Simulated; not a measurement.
**Run report: W4S7 (charge +2), single-point calculation**

The run: single-point calculation of W4S7 (defect cell, 11 atoms in the cell, total charge +2). Method and program: DFT LDA+D3(BJ), scalar-relativistic, plane waves, PAW, PAW set soft_1, no spin polarisation.

The structure derives from an entry of the Crystallography Open Database. Figures and captions count atoms from 1; the log counts them from 0 in places.

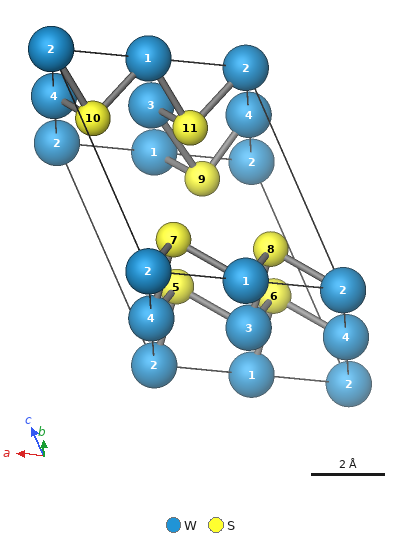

Fig. 1: The structure as given in the input (ball-and-stick view of the cell of the calculation, seen at an oblique angle; atoms are numbered from 1 in the order of the input).

Summary:

```csv
quantity,value
outcome,converged
electrons treated,96
free energy,−46644.6384 eV
Fermi energy,11.422 eV
gap on the k-point mesh,none (metallic)
pressure,−0.65 GPa
largest force (length of the vector),3.029 eV/Å
hardware,"4 threads of Intel Xeon @ 2.50GHz (Skylake/Cascade Lake), 32 GiB of memory available, shared host"
wall time,36 s (CPU time 2.4 min)
peak memory,1.1 GiB
```

Notes:

Notes on the run: the PAW datasets were made with another functional; the dispersion correction has no parameters fitted for this combination and takes those fitted for PBE. Spin–orbit coupling is left out, which matters for W.

Input:
```yaml
crystal:
  lattice:
    - [3.099543257, -5.3685664014, 0.0]
    - [6.199086514, 0.0, 0.0]
    - [3.099543257, -1.7895221338, 5.708267761]
  atoms:
    - { symbol: W, position: [0.5006136535, 0.0006136535, 0.9981590395] }
    - { symbol: W, position: [0.0006136535, 0.0006136535, 0.9981590395] }
    - { symbol: W, position: [0.5006136535, 0.5006136535, 0.9981590395] }
    - { symbol: W, position: [0.0006136535, 0.5006136535, 0.9981590395] }
    - { symbol: S, position: [0.7428304371, 0.2428304371, 0.2715086887] }
    - { symbol: S, position: [0.2428304371, 0.2428304371, 0.2715086887] }
    - { symbol: S, position: [0.7428304371, 0.7428304371, 0.2715086887] }
    - { symbol: S, position: [0.2428304371, 0.7428304371, 0.2715086887] }
    - { symbol: S, position: [0.3790544877, 0.3926587527, 0.7242322718] }
    - { symbol: S, position: [0.9252559094, 0.9252559094, 0.7242322718] }
    - { symbol: S, position: [0.4252559094, 0.9252559094, 0.7242322718] }
total_charge: 2
basis:
  ecutwfc: 420
kpoints:
  mp_grid: { grid: [6, 6, 6] }
hamiltonian:
  xc: lda
  pseudopotentials: { kind: paw, paw: { folder: soft_1 } }
  dispersion: d3bj
scf:
  occupations: { method: gaussian, width: 0.05 }
output:
  forces: true
  stress: true
  eigenvalues: true
  write_density: true
  write_potential: true
  elf: true
  volumetric_format: npy
```

Launch command:
```bash
dft run input.yaml --threads 4 --pin off --max-ram 8192MiB --backend cpu --events-out ev --progress --plain --runs-dir out
```

The program's output:
```
Warning: [file] the record states the generating functional pbe (its physics header spells it `PBE`), which answers neither for hamiltonian.xc's functional nor for the lda family's — results may be inconsistent (PPs are generated against a specific XC)
Warning: [file] the record states the generating functional pbe (its physics header spells it `PBE`), which answers neither for hamiltonian.xc's functional nor for the lda family's — results may be inconsistent (PPs are generated against a specific XC)
Warning: the engine holds no damping parameters fitted to this dispersion correction and functional, so the run takes those fitted to pbe (hamiltonian.dispersion, under Limitations)
Engine: dft, x86_64-unknown-linux-gnu
Pseudopotentials: kind: paw
Pseudopotential: W, paw, valence charge 14, recommended cutoff 420 eV (normal), [file]
Pseudopotential: S, paw, valence charge 6, recommended cutoff 420 eV (normal), [file]
Functional definition: SPW92
  exchange = slater_x
  correlation = pw_c
Crystal: 11 atoms, lattice volume = 189.972 Å³
Basis set: ecut = 420 eV, 3745 PW (Γ)
Bands: 59, of which v1, the nominal top of the filled ones, is band 48 counted from 1 (47 counted from 0)
Symmetry: 1 space group operations
Space group: P1 (ITA 1), of the structure as read, at distance tolerance 5.7e-5 Å
k-points: 112 of 216 (time reversal used)
Non-local potential: W, projectors of the file, l = 0: 3, l = 1: 2, l = 2: 2, l = 3: 1
Non-local potential: S, projectors of the file, l = 0: 2, l = 1: 2, l = 2: 1
PAW form: soft (Blöchl's): semilocal exchange-correlation on the pseudo side does not see the compensation charge
PAW frozen core: W, regenerated for the run's functional, and the local potential with it (the file was generated under x = pbe(κ = 0.804, μ = 0.2195149727645171), c = pbe(β = 0.06672455060314922))
PAW frozen core: S, regenerated for the run's functional, and the local potential with it (the file was generated under x = pbe(κ = 0.804, μ = 0.2195149727645171), c = pbe(β = 0.06672455060314922))
PAW one-centre angular grid: W, 590 points (default); XC on 64 Gauss nodes
PAW one-centre angular grid: S, 110 points (default); XC on 64 Gauss nodes
Initial density: superposition of atomic densities (chi_scale 0.1, normalization cell, long waves kept (reshape's long-wave potential 0.02 eV rms))
Initial wavefunctions: pseudopotential atomic-orbital guess
Functional: x = slater, c = lda
SCF iter   1: F=—  HF=-46652.299488 eV  |F-HF|=—  |Δ(HF+E_count)|=         —  Δρ=7.43e-2  dr2=4.14e1  ethr=3.10e-3  ⟨swp⟩=7.8  Hψ=32018  notcnv=0
preconditioner: auto → LDOS  [metal: Δε(μ)=0.000 eV  Ē_g=7.670 eV  σ=0.050 eV  W_gap=0.00  n_scr=52 (ndim 8)  ℏωp=21.6 eV  f_vac=0.013  D(μ)=6.60/eV (n_scr^D=58)  β→1.0]
SCF iter   2: F=—  HF=-46649.621792 eV  |F-HF|=—  |Δ(HF+E_count)|=    2.68e0  Δρ=6.57e-2  dr2=2.43e1  ethr=3.10e-3  ⟨swp⟩=5.0  Hψ=20624  notcnv=0  defer=545
SCF iter   3: F=—  HF=-46644.732483 eV  |F-HF|=—  |Δ(HF+E_count)|=    4.89e0  Δρ=9.70e-3  dr2=3.02e-1  ethr=3.10e-3  ⟨swp⟩=4.9  Hψ=20088  notcnv=0  defer=487
SCF iter   4: F=—  HF=-46644.644831 eV  |F-HF|=—  |Δ(HF+E_count)|=   8.77e-2  Δρ=3.26e-3  dr2=4.07e-2  ethr=3.14e-4  ⟨swp⟩=4.1  Hψ=15692  notcnv=0  defer=489
SCF iter   5: F=—  HF=-46644.639025 eV  |F-HF|=—  |Δ(HF+E_count)|=   5.81e-3  Δρ=1.12e-3  dr2=5.29e-3  ethr=4.24e-5  ⟨swp⟩=2.1  Hψ=9272  notcnv=0  defer=489
SCF iter   6: F=—  HF=-46644.638555 eV  |F-HF|=—  |Δ(HF+E_count)|=   4.70e-4  Δρ=4.84e-4  dr2=1.02e-3  ethr=5.51e-6  ⟨swp⟩=2.0  Hψ=8987  notcnv=0  defer=489
SCF iter   7: F=—  HF=-46644.638442 eV  |F-HF|=—  |Δ(HF+E_count)|=   1.13e-4  Δρ=1.99e-4  dr2=1.94e-4  ethr=1.06e-6  ⟨swp⟩=2.0  Hψ=8624  notcnv=0  defer=489
SCF iter   8: F=—  HF=-46644.638418 eV  |F-HF|=—  |Δ(HF+E_count)|=   2.34e-5  Δρ=7.56e-5  dr2=2.23e-5  ethr=2.02e-7  ⟨swp⟩=2.3  Hψ=8801  notcnv=0  defer=489
SCF iter   9: F=—  HF=-46644.638430 eV  |F-HF|=—  |Δ(HF+E_count)|=   1.12e-5  Δρ=2.99e-5  dr2=3.92e-6  ethr=2.32e-8  ⟨swp⟩=2.0  Hψ=9598  notcnv=0  defer=489
SCF iter  10: F=—  HF=-46644.638429 eV  |F-HF|=—  |Δ(HF+E_count)|=   5.98e-7  Δρ=9.96e-6  dr2=3.74e-7  ethr=4.09e-9  ⟨swp⟩=2.3  Hψ=10616  notcnv=0  defer=489
SCF iter  11: F=-46644.638429 eV  HF=-46644.638429 eV  |F-HF|=1.12e-8  |Δ(HF+E_count)|=   2.74e-8  Δρ=3.41e-6  dr2=3.10e-8  ethr=1.04e-10  ⟨swp⟩=20.6  Hψ=58873  notcnv=0
SCF 1 converged in 11 iterations: F = -46644.638429 eV  dr2 = 3.10e-8
  greatest PAW one-centre occupation: 0.999 electrons in one spin orbital (limit 2), on the W atom at site 0 (counted from 0), in its partial waves of l = 0
```

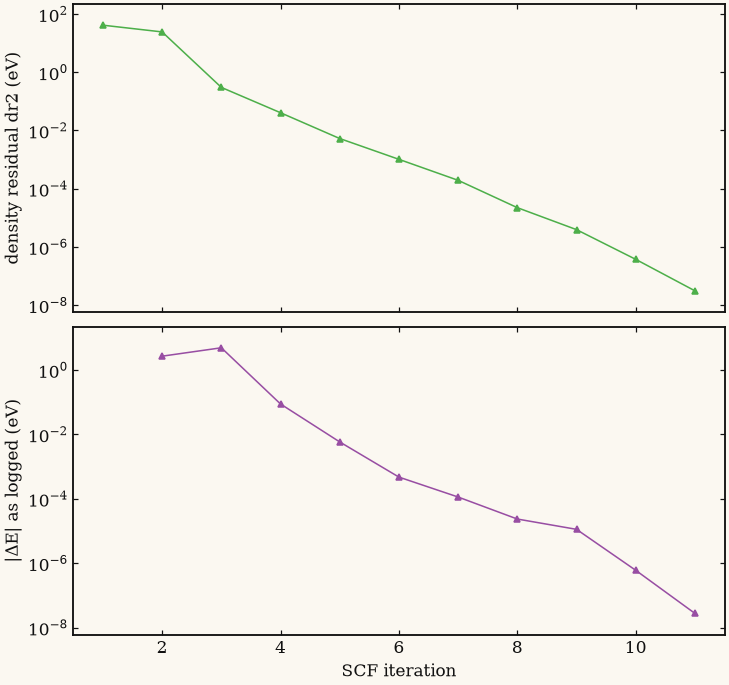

Fig. 2: Convergence of the self-consistent field: density residual dr2 and size of the energy change against the SCF iteration. The residual falls at every step.

```
SCF converged after 11 iterations
Free energy (F): -46644.638429 eV
Harris-Foulkes:  -46644.638429 eV  (|F-HF|=1.12e-8)
Internal energy: -46644.627406 eV  (E = F + TS)
E sigma→0 (E₀):  -46644.632918 eV
Entropy (-TS):   -0.011023 eV (-1.002 meV/atom)
Fermi energy:    11.421832 eV
--- Per-component energies (eV) ---
  E_band       = -749.490889
  E_kinetic    = 2401.922097
  E_local      = -6032.801092  (includes V_loc(G=0)·N_el)
  E_nonlocal   = 168.880849
  E_hartree    = 2466.268702
  E_xc         = -1661.383396
  E_vxc        = -1481.755021  (∫ρ·V_xc dr)
  E_paw        = -37333.557845  (= ΣΔE_a)
  E_vpaw       = -738.278504  (= ΣTr[D̂ρ^β])
  E_aug_tail   = 0.000593  (compensation charges beyond the density's cutoff)
  E_ewald      = -6651.234014
  E_disp       = -4.928681  (pairwise vdW)
  E_core_change = 2.205381  (= ΣΔE_core)
  E_smearing   = -0.011023  (= −TS)
  E_closure    = 0.000000  (closes the sum)
  E_deformation_potential = 37.378969  (in the stress; not in F)
  Σ components = -46644.638429   (vs F -46644.638429, Δ=0.00e0)
--- Forces (eV/Å), atoms counted from 1 ---
  atom   1  W     -0.99803820    -0.33099333     0.59693485
  atom   2  W      0.19602272     0.73479134     0.26183857
  atom   3  W     -0.49261017    -0.18508251    -0.23469148
  atom   4  W     -0.64953143     1.38070414     1.26382840
  atom   5  S      0.01680266     0.15616987    -0.45270039
  atom   6  S      0.53770342     0.30741471     0.01157438
  atom   7  S      0.32544507    -0.62324091     0.33505012
  atom   8  S     -0.64035887     0.07831086    -0.09466375
  atom   9  S      2.29678202    -1.17851537    -1.58448868
  atom  10  S      0.29386721    -0.02912448    -0.12242667
  atom  11  S     -0.88608123    -0.31044552     0.01972347
  max |Σ_I F_I| component: 2.12e-5 eV/Å
--- Stress (GPa, compression-positive) ---
       -1.721661       1.739966      -1.612602
        1.739966      -1.047445       1.547859
       -1.612602       1.547859       0.813287
  P = ⅓ Tr σ = -0.6519 GPa (-6.519 kbar)
--- Band table (eV; the first three rows and the last of 112) ---
  k-point 0: bands = ["-62.5404", "-62.4842", "-62.3682", "-62.3325", "-26.9719", "-26.9506", "-26.8555", "-26.7426", "-26.6859", "-26.6800", "-26.6144", "-26.6035", "-26.5645", "-26.5073", "-26.4837", "-26.4312", "-3.5203", "-1.3254", "-1.0893", "-1.0142", "-0.9807", "-0.9266", "-0.8721", "4.2898", "4.7896", "5.1910", "5.5360", "5.7139", "6.2304", "6.3877", "7.1890", "7.5487", "7.7024", "8.1270", "8.4367", "8.5655", "8.7087", "8.9773", "9.1911", "9.2910", "9.7885", "9.8348", "10.1535", "10.3382", "10.6695", "10.8914", "11.0860", "11.3716", "12.0902", "12.8209", "13.0471", "14.5060", "14.6205", "14.6807", "14.8201", "14.9076", "14.9621", "15.1953", "15.2131"]
  k-point 1: bands = ["-62.5404", "-62.4842", "-62.3682", "-62.3325", "-26.9719", "-26.9506", "-26.8555", "-26.7426", "-26.6859", "-26.6800", "-26.6144", "-26.6035", "-26.5644", "-26.5073", "-26.4837", "-26.4312", "-3.4335", "-1.4866", "-1.1515", "-1.0826", "-0.9363", "-0.9209", "-0.7979", "4.4798", "4.8658", "5.0748", "5.3527", "5.8318", "6.3573", "6.4811", "7.1401", "7.4606", "7.5769", "8.1158", "8.4013", "8.5265", "8.8504", "9.0411", "9.2512", "9.4001", "9.5110", "9.8790", "10.2052", "10.3486", "10.5146", "10.9092", "11.0305", "11.5864", "12.1476", "12.8708", "13.0772", "14.5075", "14.6217", "14.6913", "14.8118", "14.8841", "14.9276", "15.1678", "15.2425"]
  k-point 2: bands = ["-62.5404", "-62.4842", "-62.3682", "-62.3325", "-26.9719", "-26.9506", "-26.8555", "-26.7427", "-26.6859", "-26.6800", "-26.6144", "-26.6035", "-26.5644", "-26.5073", "-26.4837", "-26.4312", "-3.2072", "-1.8754", "-1.2290", "-1.1077", "-0.9443", "-0.9012", "-0.6881", "4.6563", "4.8741", "5.0518", "5.3376", "6.1244", "6.4985", "6.6242", "7.0974", "7.2413", "7.3447", "8.0470", "8.3381", "8.4648", "8.7551", "9.0448", "9.1410", "9.5089", "9.7966", "9.9667", "10.1793", "10.4092", "10.4810", "10.8329", "10.9422", "11.7710", "12.2684", "12.9867", "13.1422", "14.4966", "14.6123", "14.7277", "14.8046", "14.8588", "14.8983", "15.1052", "15.1493"]
  k-point 111: bands = ["-62.5399", "-62.4838", "-62.3689", "-62.3328", "-26.8755", "-26.8736", "-26.7729", "-26.7389", "-26.7279", "-26.6746", "-26.6324", "-26.6230", "-26.5944", "-26.5377", "-26.5371", "-26.5178", "-2.7039", "-2.2623", "-1.2950", "-1.0548", "-1.0084", "-0.9573", "-0.8259", "5.2076", "5.6595", "5.8028", "5.9129", "6.1540", "6.6911", "7.0174", "7.0989", "7.3344", "7.4674", "7.5167", "7.8582", "7.9384", "8.2016", "8.4677", "8.8826", "9.1971", "9.2581", "9.7559", "10.0132", "10.2082", "10.4794", "10.6493", "10.9305", "11.1114", "11.2479", "12.4829", "13.0723", "13.8905", "13.9604", "14.4253", "14.6490", "14.7689", "14.9409", "15.1124", "15.3084"]
```

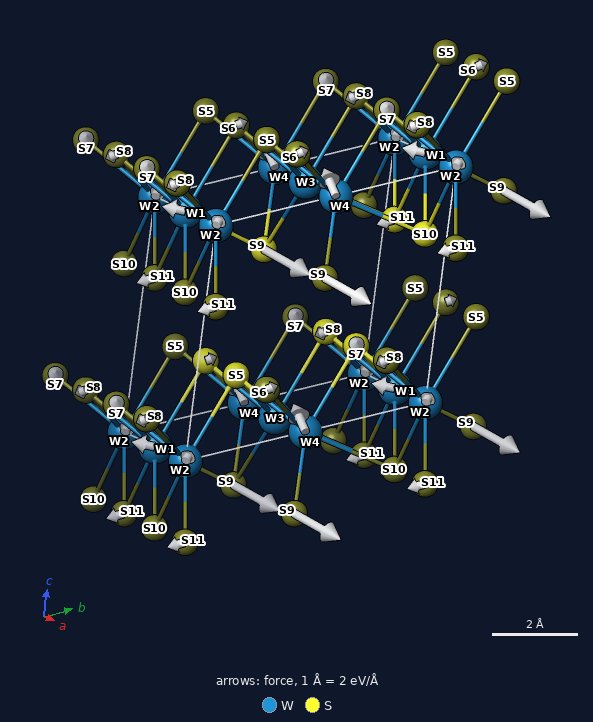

Fig. 3: Forces on the atoms as white arrows (ball-and-stick view of the cell of the calculation, seen slightly off an axis; neighbours outside the cell are drawn fainter; atoms are numbered from 1 in the order of the input). The largest act on S9 (3.03 eV/Å); W4 (1.98 eV/Å); W1 (1.21 eV/Å); S11 (0.94 eV/Å). The geometry is not a stationary point of this energy.

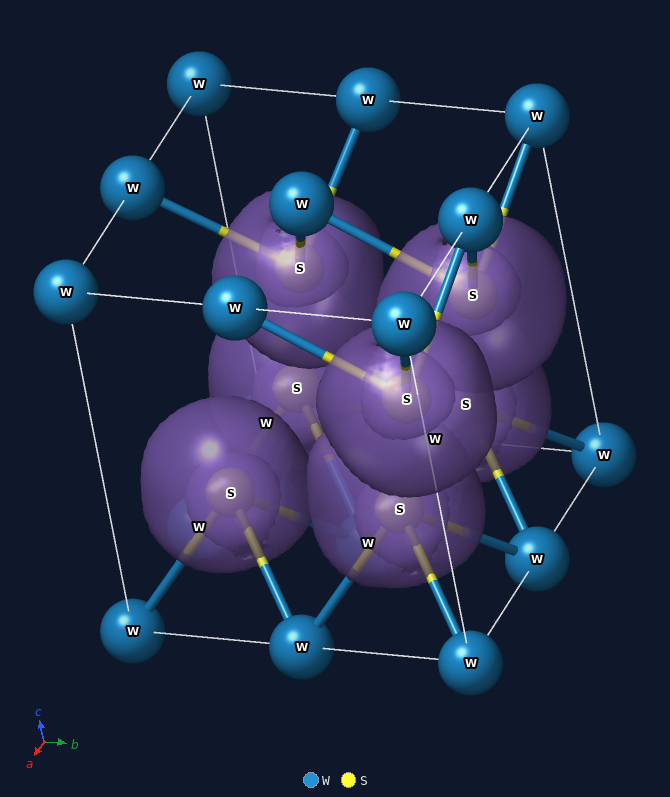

Fig. 4: Isosurface of the ELF at 0.7 (purple), seen at an oblique angle. Core shells and regions of very low density are left out. Sticks mark near contacts. The outline is the calculation cell. Along the contacts the grid gives the following. W–S (2.22 Å): the ELF is about 0.45 at the midpoint. W–S (2.28 Å): the ELF is about 0.45 at the midpoint. In a PAW calculation such maps are meaningful between the atoms, not at the nuclei.

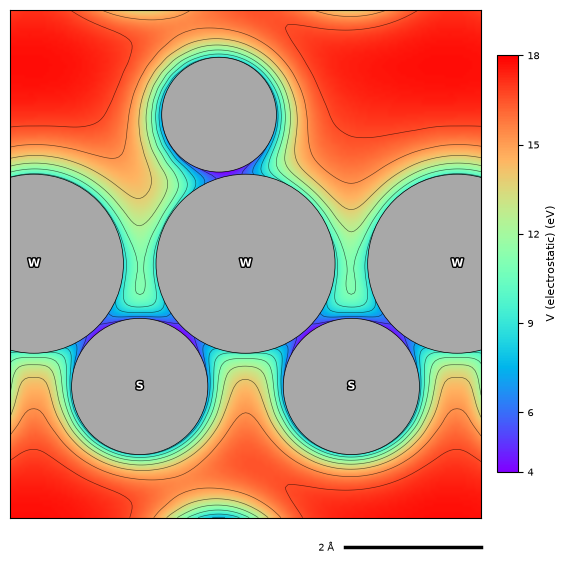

Fig. 5: Electrostatic potential energy of an electron on the (011) plane of the calculation cell. Grey discs, where drawn, cover atomic cores. The section cuts through W and S sites. Outside the cores the potential energy rises away from the atoms and is highest about 2.3 Å from the nearest atoms; outside the discs it spans about 14 eV, and its zero is arbitrary.
